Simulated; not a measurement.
# Electronic density of states of PtS₂

PtS₂ in the trigonal space group P3̄m1, with a = 3.543 Å and c = 5.039 Å. A PBEsol calculation by the program (a plane-wave cutoff of 420 eV and 12 × 12 × 6 k-points); the density of states was taken on 12 × 12 × 8 k-points. The curves are smoothed (Gaussian, σ = 0.1 eV). Zero is the top of the valence band. Much of the empty weight without a curve is what the projection leaves unassigned; the run counts them as Pt 6p, though other empty shells have a part in them.

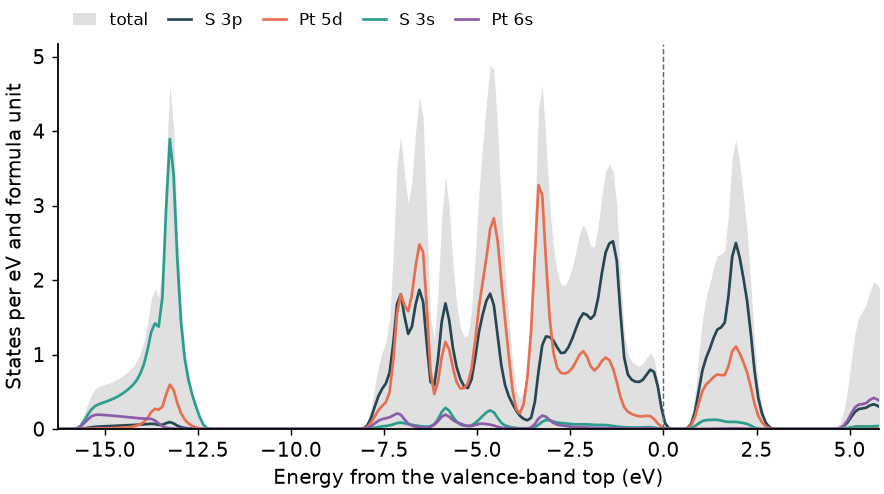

The uppermost 1 eV of the filled states is mainly S 3p (77 %) with Pt 5d (18 %). Above the gap of 0.8 eV, the first 1.5 eV of empty states are mostly S 3p (61 %) with Pt 5d (30 %). Two groups of filled states stand apart in the plot, 4.6 eV from each other: 18 electrons per formula unit between −7.9 and 0.0 eV (S 3p and Pt 5d lead) and 4 electrons per formula unit between −15.7 and −12.5 eV (S 3s leads).

PBEsol as a rule gives too small a gap. The run has no spin–orbit coupling, which matters for Pt.

Cost of the run (SCF, fields at the nuclei and DOS, PBEsol, PtS2, 3 atoms, k-mesh 12×12×6, cutoff 420 eV, dense mesh 12×12×8): 3.4 s of wall time on 2 threads of AMD EPYC 9R45 (Zen 5), shared host.
